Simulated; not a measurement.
# GaAs: from ε₂ to the dielectric constant ε∞

GaAs, cubic, space group F4̄3m (No. 216), with a = 5.654 Å. The program computed the response with r²SCAN, for independent particles, on a mesh of 10 × 10 × 10 k-points, with Gaussian lines of 0.17 eV full width.

By the Kramers–Kronig relation, ε₂ at all energies fixes ε₁ at zero, which with the ions held still is ε∞.

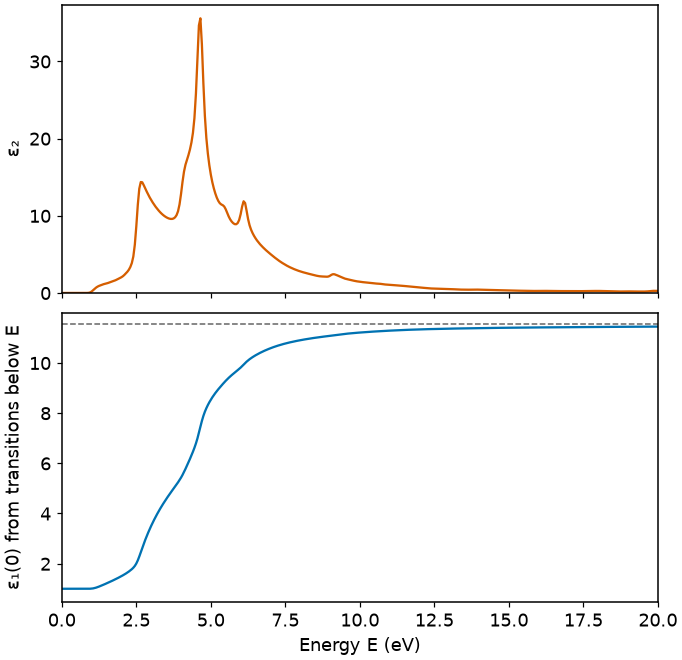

The lower curve adds up the transitions by ε₁(0) = 1 + (2/π) ∫ ε₂(E)/E dE, from zero to the energy on the axis. The dashed line marks where the run's own curve of ε₁ starts, 11.57. Half of what exceeds 1 is reached at 4.3 eV; transitions above 8 eV add 0.66. The integral ends at 11.45, so a small part comes from transitions beyond the plot. Weighted with E instead of 1/E, the same integral counts electrons: up to 20 eV it comes to 8.3 electrons for each GaAs.

Local fields, left out here, as a rule lower ε∞. The attraction between electron and hole is left out; it would move strength to lower energies. Since r²SCAN tends to underestimate gaps, a measured ε∞ is probably lower.

Cost of the run (SCF and optical response, r2SCAN, GaAs, 2 atoms, k-mesh 7×7×7, cutoff 500 eV, dense mesh 10×10×10): 18 s of wall time on 4 threads of Arm Neoverse V1, shared host.
